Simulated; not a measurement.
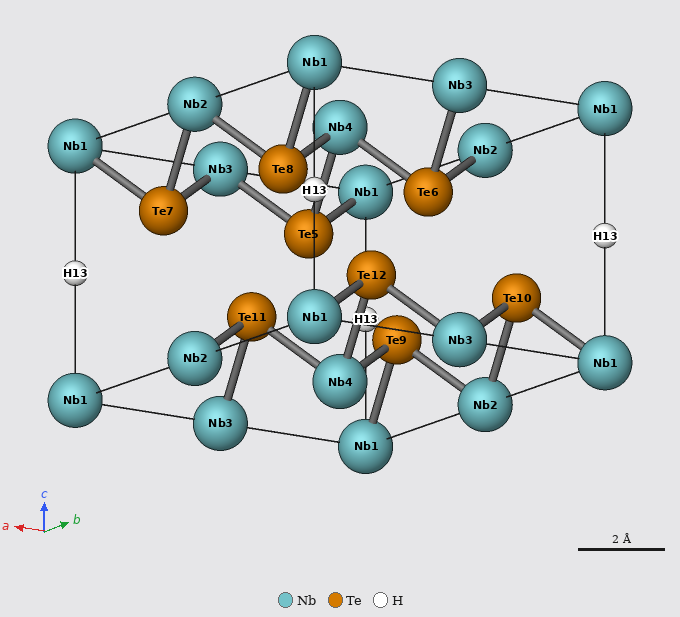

Figure 1. The structure as given in the input (ball-and-stick view of the cell of the calculation, seen at an oblique angle; atoms are numbered from 1 in the order of the input).

# Nb$_{4}$Te$_{8}$H: geometry relaxation (part 1 of 2)

Nb$_{4}$Te$_{8}$H (P-3m1, 13 atoms in the cell), computed with DFT PBE+D3(BJ), scalar-relativistic, plane waves, PAW, no spin polarisation.

The structure derives from a Materials Project entry. It belongs to a series of runs on one base structure; here: 1 H put on empty site 1 of 4 host cells, relaxed. Figures and captions count atoms from 1; the log counts them from 0 in places.

## Log
```
Engine: dft, x86_64-unknown-linux-gnu
Pseudopotentials: kind: paw
Pseudopotential: Nb, paw, valence charge 13, recommended cutoff 420 eV (normal), Nb.paw
Pseudopotential: Te, paw, valence charge 16, recommended cutoff 420 eV (normal), Te.paw
Pseudopotential: H, paw, valence charge 1, recommended cutoff 420 eV (normal), H.paw
Functional definition: PBE
  parameter kappa = 0.804
  parameter beta = 0.06672455060314922
  exchange = pbe_x(kappa = kappa, mu = beta*pi^2/3)
  correlation = pbe_c(beta = beta)
Crystal: 13 atoms, lattice volume = 301.306 Å³
Basis set: ecut = 420 eV, 5855 PW (Γ), exchange–correlation on 100×100×90 points (8 copies of the dense FFT grid, shifted against one another)
Bands: 109, of which v1, the nominal top of the filled ones, is band 91 counted from 1 (90 counted from 0)
Symmetry: 12 space group operations
Space group: P-3m1 (ITA 164), of the structure as read, at distance tolerance 6.7e-5 Å
k-points: 10 of 36
Non-local potential: Nb, projectors of the file, l = 0: 3, l = 1: 2, l = 2: 2, l = 3: 1
Non-local potential: Te, projectors of the file, l = 0: 2, l = 1: 2, l = 2: 2, l = 3: 2
Non-local potential: H, projectors of the file, l = 0: 2, l = 1: 1
PAW form: soft (Blöchl's): semilocal exchange-correlation on the pseudo side does not see the compensation charge
PAW one-centre angular grid: Nb, 590 points (default); XC on 64 Gauss nodes
PAW one-centre angular grid: Te, 590 points (default); XC on 64 Gauss nodes
PAW one-centre angular grid: H, 110 points (default); XC on 64 Gauss nodes
Initial density: superposition of atomic densities (neutral atoms: chi_scale 0, normalization atom), corrected by the library's trained network
Initial wavefunctions: pseudopotential atomic-orbital guess
Functional: x = pbe(κ = 0.804, μ = 0.2195149727645171), c = pbe(β = 0.06672455060314922)
SCF iter   1: F=—  HF=-74074.127420 eV  |F-HF|=—  |Δ(HF+E_count)|=         —  Δρ=6.92e-3  dr2=2.97e-1  ethr=1.77e-3  ⟨swp⟩=6.5  Hψ=4520  notcnv=0  defer=1
preconditioner: auto → Kerker (q_TF=auto, 2.506 Å⁻¹)  [metal: Δε(μ)=0.023 eV  Ē_g=6.949 eV  σ=0.100 eV  W_gap=0.13  n_scr=70 (ndim 8)  ℏωp=17.8 eV  f_vac=0.004  D(μ)=16.36/eV (n_scr^D=150)]
SCF iter   2: F=—  HF=-74074.106833 eV  |F-HF|=—  |Δ(HF+E_count)|=   2.06e-2  Δρ=3.38e-3  dr2=7.36e-2  ethr=1.64e-4  ⟨swp⟩=1.3  Hψ=1263  notcnv=0  defer=1
SCF iter   3: F=—  HF=-74074.100870 eV  |F-HF|=—  |Δ(HF+E_count)|=   5.96e-3  Δρ=6.71e-4  dr2=1.60e-3  ethr=4.07e-5  ⟨swp⟩=2.0  Hψ=1213  notcnv=0  defer=1
SCF iter   4: F=—  HF=-74074.100943 eV  |F-HF|=—  |Δ(HF+E_count)|=   7.28e-5  Δρ=1.68e-4  dr2=2.13e-4  ethr=8.81e-7  ⟨swp⟩=2.0  Hψ=1287  notcnv=0  defer=1
SCF iter   5: F=—  HF=-74074.100911 eV  |F-HF|=—  |Δ(HF+E_count)|=   3.12e-5  Δρ=6.45e-5  dr2=1.63e-5  ethr=1.18e-7  ⟨swp⟩=2.0  Hψ=1302  notcnv=0  defer=1
SCF iter   6: F=—  HF=-74074.100920 eV  |F-HF|=—  |Δ(HF+E_count)|=   8.73e-6  Δρ=3.12e-5  dr2=3.36e-6  ethr=9.02e-9  ⟨swp⟩=2.0  Hψ=1352  notcnv=0  defer=1
SCF iter   7: F=—  HF=-74074.100920 eV  |F-HF|=—  |Δ(HF+E_count)|=   1.04e-7  Δρ=6.85e-6  dr2=2.03e-7  ethr=1.86e-9  ⟨swp⟩=2.1  Hψ=1321  notcnv=0  defer=1
SCF iter   8: F=-74074.100920 eV  HF=-74074.100920 eV  |F-HF|=1.33e-8  |Δ(HF+E_count)|=   2.36e-9  Δρ=1.90e-6  dr2=3.06e-8  ethr=5.52e-11  ⟨swp⟩=10.4  Hψ=4515  notcnv=0
SCF 1 converged in 8 iterations: F = -74074.100920 eV  dr2 = 3.06e-8
  greatest PAW one-centre occupation: 0.998 electrons in one spin orbital (limit 2), on the Nb atom at site 2 (counted from 0), in its partial waves of l = 0
relax step   1: F+E_penalty+E_count = -74074.10091997 eV  Δ(F+E_penalty+E_count) = +0.000e0 eV  max|allowed force component| = 7.952e-2 eV/Å  Δτ_max = 0.0000 Å  P = +0.336 GPa  Ω = 301.306 Å³  (8 SCF iters, dr2 threshold 1.00e-7 eV, accepted)
Crystal: 13 atoms, lattice volume = 301.551 Å³
Basis set: ecut = 420 eV, 5909 PW (Γ), exchange–correlation on 100×100×90 points (8 copies of the dense FFT grid, shifted against one another)
Initial density: handed on by an earlier stage of this run
Initial wavefunctions: those handed on with the density
iter 1 solved again at ethr=3.11e-5 eV; its pass at ethr=3.10e-3 eV (dr2=5.63e-2 eV) is discarded
SCF iter   1: F=—  HF=-74074.121173 eV  |F-HF|=—  |Δ(HF+E_count)|=         —  Δρ=3.16e-3  dr2=5.53e-2  ethr=3.11e-5  ⟨swp⟩=1.9  Hψ=5225  notcnv=0
preconditioner: auto → Kerker (q_TF=auto, 2.506 Å⁻¹)  [metal: Δε(μ)=0.002 eV  Ē_g=6.931 eV  σ=0.100 eV  W_gap=0.01  n_scr=70 (ndim 8)  ℏωp=17.8 eV  f_vac=0.004  D(μ)=15.13/eV (n_scr^D=144)]
SCF iter   2: F=—  HF=-74074.116552 eV  |F-HF|=—  |Δ(HF+E_count)|=   4.62e-3  Δρ=1.77e-3  dr2=1.92e-2  ethr=3.06e-5  ⟨swp⟩=1.1  Hψ=1091  notcnv=0
SCF iter   3: F=—  HF=-74074.113786 eV  |F-HF|=—  |Δ(HF+E_count)|=   2.77e-3  Δρ=2.64e-4  dr2=6.90e-4  ethr=1.06e-5  ⟨swp⟩=1.9  Hψ=1156  notcnv=0
SCF iter   4: F=—  HF=-74074.113817 eV  |F-HF|=—  |Δ(HF+E_count)|=   3.13e-5  Δρ=7.68e-5  dr2=2.96e-5  ethr=3.81e-7  ⟨swp⟩=2.0  Hψ=1427  notcnv=0
SCF iter   5: F=—  HF=-74074.113820 eV  |F-HF|=—  |Δ(HF+E_count)|=   2.69e-6  Δρ=2.86e-5  dr2=5.71e-6  ethr=1.64e-8  ⟨swp⟩=2.0  Hψ=1344  notcnv=0
SCF iter   6: F=-74074.113821 eV  HF=-74074.113821 eV  |F-HF|=6.16e-8  |Δ(HF+E_count)|=   6.03e-7  Δρ=1.02e-5  dr2=7.45e-7  ethr=7.18e-10  ⟨swp⟩=7.1  Hψ=4301  notcnv=0
SCF 2 converged in 6 iterations: F = -74074.113821 eV  dr2 = 7.45e-7
relax step   2: F+E_penalty+E_count = -74074.11382054 eV  Δ(F+E_penalty+E_count) = -1.290e-2 eV  max|allowed force component| = 2.276e-1 eV/Å  Δτ_max = 0.0078 Å  P = -0.177 GPa  Ω = 301.551 Å³  energy of the carried Pulay correction = -5.222e-5 eV  (6 SCF iters, dr2 threshold 1.30e-6 eV, accepted)
Crystal: 13 atoms, lattice volume = 307.866 Å³
Basis set: ecut = 420 eV, 5999 PW (Γ), exchange–correlation on 100×100×90 points (8 copies of the dense FFT grid, shifted against one another)
iter 1 solved again at ethr=8.15e-5 eV; its pass at ethr=3.10e-3 eV (dr2=1.47e-1 eV) is discarded
SCF iter   1: F=—  HF=-74074.146343 eV  |F-HF|=—  |Δ(HF+E_count)|=         —  Δρ=3.53e-3  dr2=1.48e-1  ethr=8.15e-5  ⟨swp⟩=1.1  Hψ=5496  notcnv=0
preconditioner: auto → Kerker (q_TF=auto, 2.497 Å⁻¹)  [metal: Δε(μ)=0.025 eV  Ē_g=6.910 eV  σ=0.100 eV  W_gap=0.14  n_scr=70 (ndim 8)  ℏωp=17.6 eV  f_vac=0.008  D(μ)=16.63/eV (n_scr^D=150)]
SCF iter   2: F=—  HF=-74074.135613 eV  |F-HF|=—  |Δ(HF+E_count)|=   1.07e-2  Δρ=1.71e-3  dr2=4.14e-2  ethr=8.15e-5  ⟨swp⟩=1.0  Hψ=1090  notcnv=0
SCF iter   3: F=—  HF=-74074.131202 eV  |F-HF|=—  |Δ(HF+E_count)|=   4.41e-3  Δρ=4.36e-4  dr2=1.87e-3  ethr=2.29e-5  ⟨swp⟩=1.8  Hψ=1175  notcnv=0
SCF iter   4: F=—  HF=-74074.131071 eV  |F-HF|=—  |Δ(HF+E_count)|=   1.31e-4  Δρ=1.49e-4  dr2=1.37e-4  ethr=1.03e-6  ⟨swp⟩=2.0  Hψ=1359  notcnv=0
SCF iter   5: F=—  HF=-74074.131047 eV  |F-HF|=—  |Δ(HF+E_count)|=   2.47e-5  Δρ=6.33e-5  dr2=3.17e-5  ethr=7.57e-8  ⟨swp⟩=3.0  Hψ=2076  notcnv=0
SCF iter   6: F=—  HF=-74074.131051 eV  |F-HF|=—  |Δ(HF+E_count)|=   4.23e-6  Δρ=1.52e-5  dr2=1.53e-6  ethr=1.75e-8  ⟨swp⟩=2.0  Hψ=1432  notcnv=0
SCF iter   7: F=-74074.131052 eV  HF=-74074.131051 eV  |F-HF|=4.89e-8  |Δ(HF+E_count)|=   7.17e-7  Δρ=7.74e-6  dr2=2.68e-7  ethr=7.18e-10  ⟨swp⟩=6.3  Hψ=4183  notcnv=0
SCF 3 converged in 7 iterations: F = -74074.131052 eV  dr2 = 2.68e-7
  greatest PAW one-centre occupation: 0.998 electrons in one spin orbital (limit 2), on the Nb atom at site 3 (counted from 0), in its partial waves of l = 0
relax step   3: F+E_penalty+E_count = -74074.13105154 eV  Δ(F+E_penalty+E_count) = -1.723e-2 eV  max|allowed force component| = 8.999e-2 eV/Å  Δτ_max = 0.0412 Å  P = -0.251 GPa  Ω = 307.866 Å³  energy of the carried Pulay correction = -1.387e-3 eV  (7 SCF iters, dr2 threshold 1.30e-6 eV, accepted)
Crystal: 13 atoms, lattice volume = 304.872 Å³
Basis set: ecut = 420 eV, 5939 PW (Γ), exchange–correlation on 100×100×90 points (8 copies of the dense FFT grid, shifted against one another)
iter 1 solved again at ethr=1.50e-5 eV; its pass at ethr=3.10e-3 eV (dr2=2.72e-2 eV) is discarded
SCF iter   1: F=—  HF=-74074.139500 eV  |F-HF|=—  |Δ(HF+E_count)|=         —  Δρ=1.57e-3  dr2=2.78e-2  ethr=1.50e-5  ⟨swp⟩=1.2  Hψ=4503  notcnv=0
preconditioner: auto → Kerker (q_TF=auto, 2.501 Å⁻¹)  [metal: Δε(μ)=0.006 eV  Ē_g=6.921 eV  σ=0.100 eV  W_gap=0.04  n_scr=70 (ndim 8)  ℏωp=17.7 eV  f_vac=0.006  D(μ)=17.07/eV (n_scr^D=162)]
SCF iter   2: F=—  HF=-74074.137542 eV  |F-HF|=—  |Δ(HF+E_count)|=   1.96e-3  Δρ=7.26e-4  dr2=7.24e-3  ethr=1.50e-5  ⟨swp⟩=1.0  Hψ=1090  notcnv=0
SCF iter   3: F=—  HF=-74074.136812 eV  |F-HF|=—  |Δ(HF+E_count)|=   7.29e-4  Δρ=1.79e-4  dr2=3.13e-4  ethr=4.00e-6  ⟨swp⟩=1.4  Hψ=1145  notcnv=0
SCF iter   4: F=—  HF=-74074.136831 eV  |F-HF|=—  |Δ(HF+E_count)|=   1.86e-5  Δρ=6.40e-5  dr2=2.20e-5  ethr=1.73e-7  ⟨swp⟩=2.0  Hψ=1359  notcnv=0
SCF iter   5: F=—  HF=-74074.136831 eV  |F-HF|=—  |Δ(HF+E_count)|=   2.27e-7  Δρ=2.42e-5  dr2=4.52e-6  ethr=1.21e-8  ⟨swp⟩=3.0  Hψ=1977  notcnv=0
SCF iter   6: F=-74074.136831 eV  HF=-74074.136831 eV  |F-HF|=2.06e-8  |Δ(HF+E_count)|=   4.36e-7  Δρ=6.46e-6  dr2=2.65e-7  ethr=2.80e-10  ⟨swp⟩=4.8  Hψ=4564  notcnv=0
SCF 4 converged in 6 iterations: F = -74074.136831 eV  dr2 = 2.65e-7
relax step   4: F+E_penalty+E_count = -74074.13683118 eV  Δ(F+E_penalty+E_count) = -5.780e-3 eV  max|allowed force component| = 1.625e-2 eV/Å  Δτ_max = 0.0183 Å  P = +0.005 GPa  Ω = 304.872 Å³  energy of the carried Pulay correction = -7.575e-4 eV  (6 SCF iters, dr2 threshold 5.06e-7 eV, accepted)
Basis set: ecut = 420 eV, 5939 PW (Γ), exchange–correlation on 100×100×96 points (8 copies of the dense FFT grid, shifted against one another)
Initial wavefunctions: pseudopotential atomic-orbital guess (no wavefunctions were taken with the density)
iter 1 solved again at ethr=5.90e-8 eV; its pass at ethr=3.10e-3 eV (dr2=1.07e-4 eV) is discarded
SCF iter   1: F=—  HF=-74074.136551 eV  |F-HF|=—  |Δ(HF+E_count)|=         —  Δρ=2.10e-4  dr2=3.59e-6  ethr=5.90e-8  ⟨swp⟩=4.0  Hψ=7347  notcnv=0
preconditioner: auto → Kerker (q_TF=auto, 2.501 Å⁻¹)  [metal: Δε(μ)=0.002 eV  Ē_g=6.921 eV  σ=0.100 eV  W_gap=0.01  n_scr=70 (ndim 8)  ℏωp=17.7 eV  f_vac=0.006  D(μ)=16.90/eV (n_scr^D=162)]
SCF iter   2: F=—  HF=-74074.137366 eV  |F-HF|=—  |Δ(HF+E_count)|=   8.14e-4  Δρ=1.07e-4  dr2=9.86e-7  ethr=1.99e-9  ⟨swp⟩=2.1  Hψ=1412  notcnv=0
SCF iter   3: F=—  HF=-74074.137650 eV  |F-HF|=—  |Δ(HF+E_count)|=   2.84e-4  Δρ=2.23e-6  dr2=4.12e-8  ethr=5.45e-10  ⟨swp⟩=2.0  Hψ=1437  notcnv=0
SCF iter   4: F=—  HF=-74074.137650 eV  |F-HF|=—  |Δ(HF+E_count)|=   2.97e-9  Δρ=1.28e-6  dr2=1.45e-8  ethr=2.27e-11  ⟨swp⟩=2.0  Hψ=1242  notcnv=0
iter 5 did not close the SCF: its close was put off for the readings that it lacked (scf_convergence_deferred on its scf_iter line)
SCF iter   5: F=-74074.137650 eV  HF=-74074.137650 eV  |F-HF|=7.28e-11  |Δ(HF+E_count)|=   1.20e-8  Δρ=3.33e-7  dr2=5.11e-10  ethr=8.00e-12  ⟨swp⟩=2.0  Hψ=1437  notcnv=0
SCF iter   6: F=-74074.137650 eV  HF=-74074.137650 eV  |F-HF|=0.00e0  |Δ(HF+E_count)|=  1.46e-10  Δρ=9.13e-8  dr2=3.80e-11  ethr=1.00e-12  ⟨swp⟩=4.0  Hψ=3426  notcnv=0
SCF 5 converged in 6 iterations: F = -74074.137650 eV  dr2 = 3.80e-11
relax step   5: F+E_penalty+E_count = -74074.13765001 eV  Δ(F+E_penalty+E_count) = -8.188e-4 eV  max|allowed force component| = 1.630e-2 eV/Å  Δτ_max = 0.0000 Å  P = +0.004 GPa  Ω = 304.872 Å³  stress off target by 4.00e-2 GPa  SCF on the basis re-selected at this cell (its energy is not comparable with the rows above)  (6 SCF iters)
```

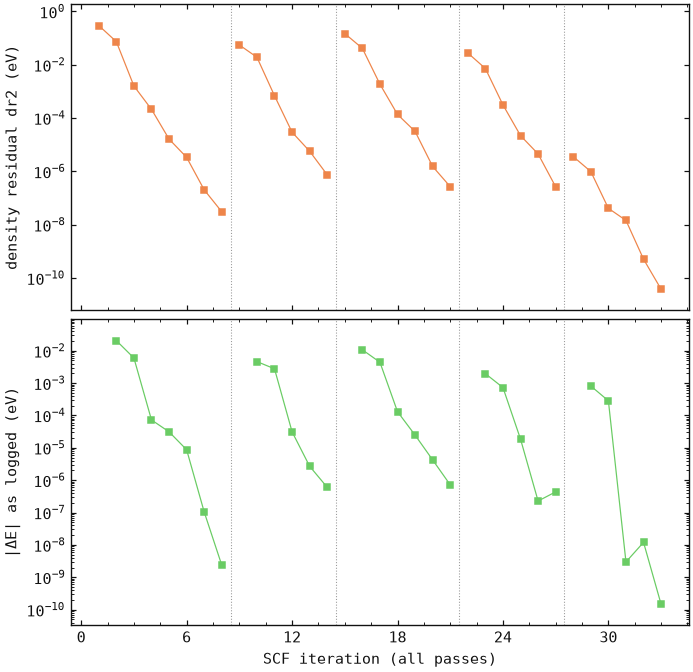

Figure 2. Convergence of the self-consistent field: density residual dr2 and size of the energy change against the SCF iteration. The dotted lines part the SCF passes of the relaxation: geometry steps, rejected trials and re-solves on a re-selected basis. The 5 passes take 6 to 8 iterations each, 33 in all.

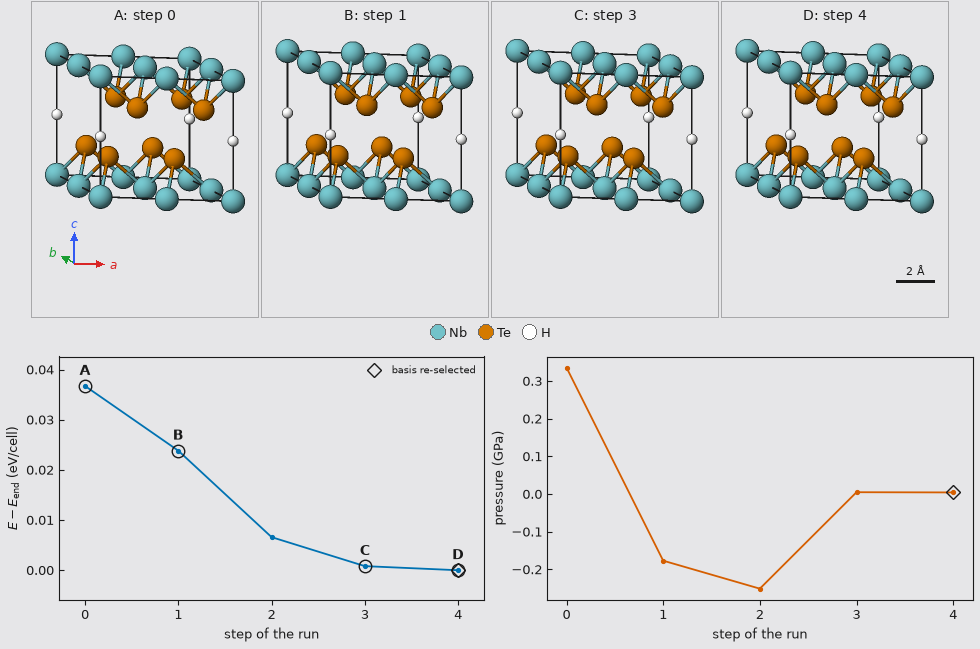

Figure 3. Frames of the relaxation (ball-and-stick view of the cell of the calculation, seen slightly off an axis) above the curves, on which the letters mark them (the first geometry is step 0 here and step 1 in the log).

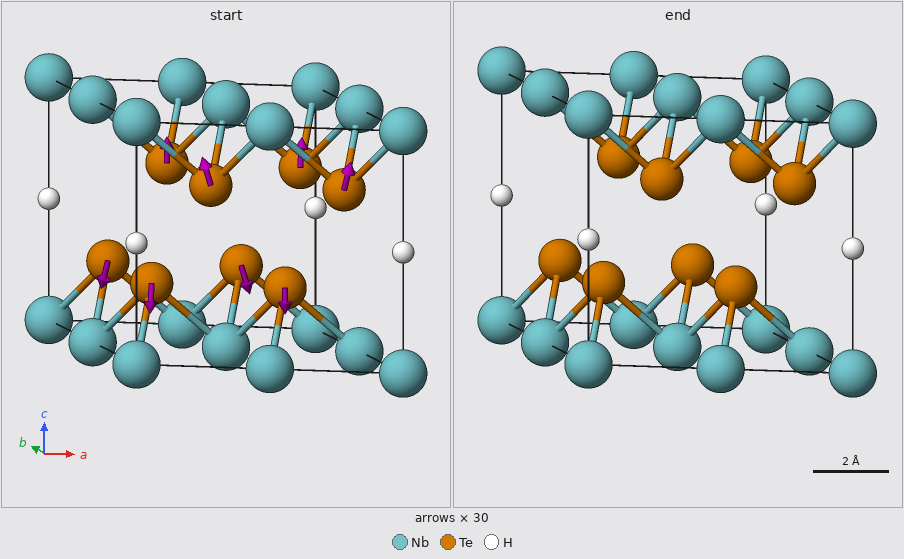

Figure 4. Before (left) and after (right) the relaxation, at one scale (ball-and-stick view of the cell of the calculation, seen slightly off an axis). The pink arrows give the displacements (without the part carried along by the change of the cell), magnified 30 times. The largest moves relative to the cell, 0.028 Å, are those of Te5, Te7, Te8, Te9, Te10 and Te12. H and Nb stay in place. Cell: a = b 7.270 → 7.205 Å (−0.9 %), c 6.583 → 6.781 Å (+3.0 %). Volume +1.2 %. Distances before and after: Nb2–Te10 2.789 → 2.797 Å. The space group stays P-3m1 (No. 164). The energy falls by 35.9 meV per cell of the calculation in 3 geometry steps. The largest force component goes from 0.08 to 0.016 eV/Å. Pressure: 0.34 GPa at the start and 0.00 GPa at the end. A last SCF at the same geometry on a re-selected plane-wave basis shifts the energy by −0.8 meV per cell of the calculation. (Atoms are counted from 1 in the order of the input.)

```
basis re-selected at this cell: Δ(F+E_penalty+E_count) = -8.188e-4 eV, ΔP = -0.001 GPa vs the last step (what re-selecting the basis moved, of the pressure what is left beyond the Pulay correction that the steps carried, after the strain that the cell walked since its last selection, with what the two solves' SCF thresholds leave and, on support functions, any second-order correction that the steps lacked; it is no measure of the basis error at this ecutwfc). The dense FFT grid was sized anew with the basis: this SCF ran on 50×50×48 points, the steps before it on 50×50×45, so part of this shift can come from that change (see relax.cell in the input reference). This SCF's stress stands 4.00e-2 GPa from its target on what of the cell is left free (relax.cell.stress_tol is 2.40e-1 GPa) and its largest allowed force component is 1.63e-2 eV/Å (relax.f_tol is 3.25e-2 eV/Å): within both
SCF converged after 6 iterations
Free energy (F): -74074.137650 eV
Harris-Foulkes:  -74074.137650 eV  (|F-HF|=0.00e0)
Internal energy: -74074.053178 eV  (E = F + TS)
E sigma→0 (E₀):  -74074.095414 eV
Entropy (-TS):   -0.084472 eV (-6.498 meV/atom)
Fermi energy:    12.691115 eV
--- Per-component energies (eV) ---
  E_band       = -2179.489763
  E_kinetic    = 3038.982811
  E_local      = -12353.697708  (includes V_loc(G=0)·N_el)
  E_nonlocal   = -1998.998217
  E_hartree    = 7153.417941
  E_xc         = -1707.967993
  E_vxc        = -1700.482668  (∫ρ·V_xc dr)
  E_paw        = -49594.757087  (= ΣΔE_a)
  E_vpaw       = -3472.127218  (= ΣTr[D̂ρ^β])
  E_aug_tail   = -0.002499  (compensation charges beyond the density's cutoff)
  E_ewald      = -18604.119904
  E_disp       = -6.910521  (pairwise vdW)
  E_smearing   = -0.084472  (= −TS)
  E_closure    = -0.000000  (closes the sum)
  Σ components = -74074.137650   (vs F -74074.137650, Δ=0.00e0)
```

The PBE+D3(BJ) cell relaxation behind this (13 atoms in its input) needed 91 s of wall time on 2 threads of AMD EPYC 7R43 (Zen 3), with a peak memory of 0.88 GiB. Launch command: `dft run input.yaml --threads 2 --pin off --max-ram 5120MiB --backend cpu --events-out ev --progress --plain --runs-dir out`. The machine was shared, and the program was a development build.
